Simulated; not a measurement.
# Phonons of BaHg

BaHg, cubic, space group Pm3̄m (No. 221); a = 4.088 Å. The phonons were computed with PBEsol by linear response on a 4 × 4 × 4 mesh of wavevectors (a plane-wave cutoff of 420 eV and 12 × 12 × 12 k-points), at the computed lattice constants. The density of states beside it is slightly smoothed.

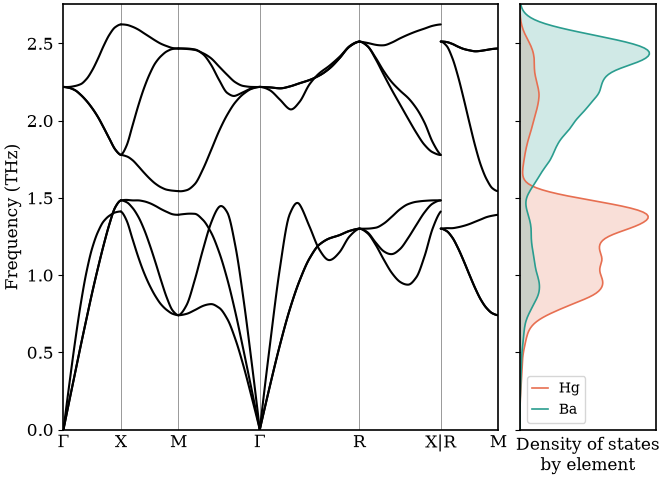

Six branches are drawn, three for each of the two atoms of the primitive cell. The top of the dispersion is 2.62 THz, reached at X. In the lowest 30 % of the frequency range Hg has 71 % of the density of states, in the highest quarter Ba has 86 %. The slopes of the acoustic branches next to Γ give speeds of sound towards X of 1.5 km/s for the two transverse waves and 2.4 km/s for the longitudinal one. The zero-point energy comes to 10.4 meV per atom.

The run says nothing on whether this crystal structure is the stable one.

Run time: 9.8 min on 4 threads of Arm Neoverse V1, shared host (DFPT phonons, PBEsol, BaHg, 2 atoms, k-mesh 12×12×12, cutoff 420 eV, q-mesh 4×4×4).
